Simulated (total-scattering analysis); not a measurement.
# G(r) of glassy 78SiO₂–22K₂O (mol %)

801 atoms of glassy 78SiO₂–22K₂O (mol %) at 300 K were simulated by classical molecular dynamics, Morse and Coulomb pair potential with partial charges (Pedone, Malavasi, Menziani, Cormack and Segre, J. Phys. Chem. B 110, 11780 (2006)). The density is 2.30 g/cm³. All curves are averages over 8.0 ps. How it was made: 801 atoms placed at random at 2.28 g/cm³, melted at 4000 K for 8 ps, cooled at 150 K/ps. So fast a quench leaves no time for crystals.

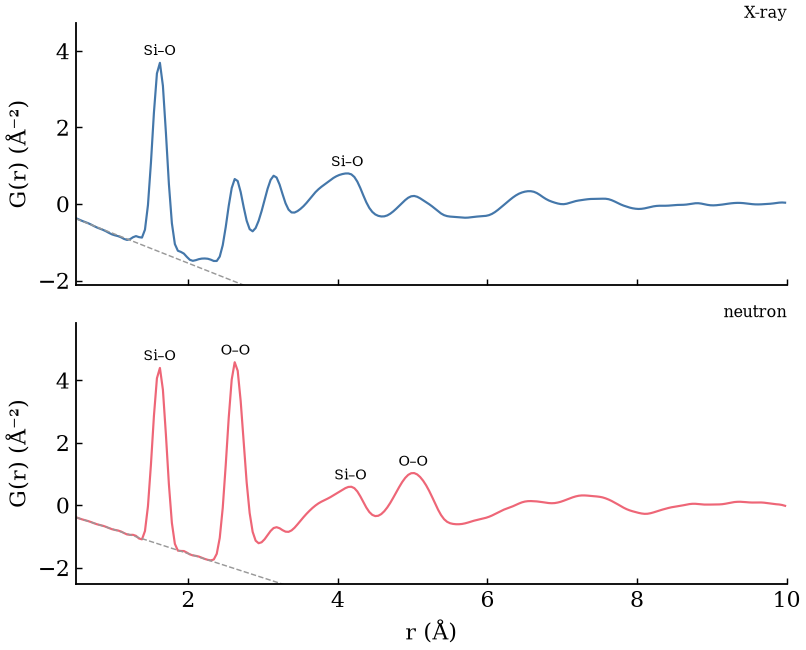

In the X-ray curve the peak at 1.61 Å comes mainly from Si–O pairs and that at 4.12 Å from Si–O pairs. In the neutron curve the peak at 1.61 Å comes mainly from Si–O pairs, that at 2.63 Å from O–O pairs, that at 4.16 Å from Si–O pairs and that at 5.00 Å from O–O pairs. X-rays bring out K–Si (16 % of their weight at Q = 0, 4 % for neutrons), neutrons O–O (46 % against 18 %). The dashed line is −4πρ₀r, with 0.0616 atoms per Å³; G(r) runs along it at small r, where there are no pairs. The curves include the broadening of a measurement up to Q = 30 Å⁻¹ with a Lorch window.

Cost of the run (LAMMPS, dynamics of 36965 steps in all, K116Si209O476, 801 atoms): 2.3 min of wall time on 1 thread of Arm Neoverse V2, shared host.
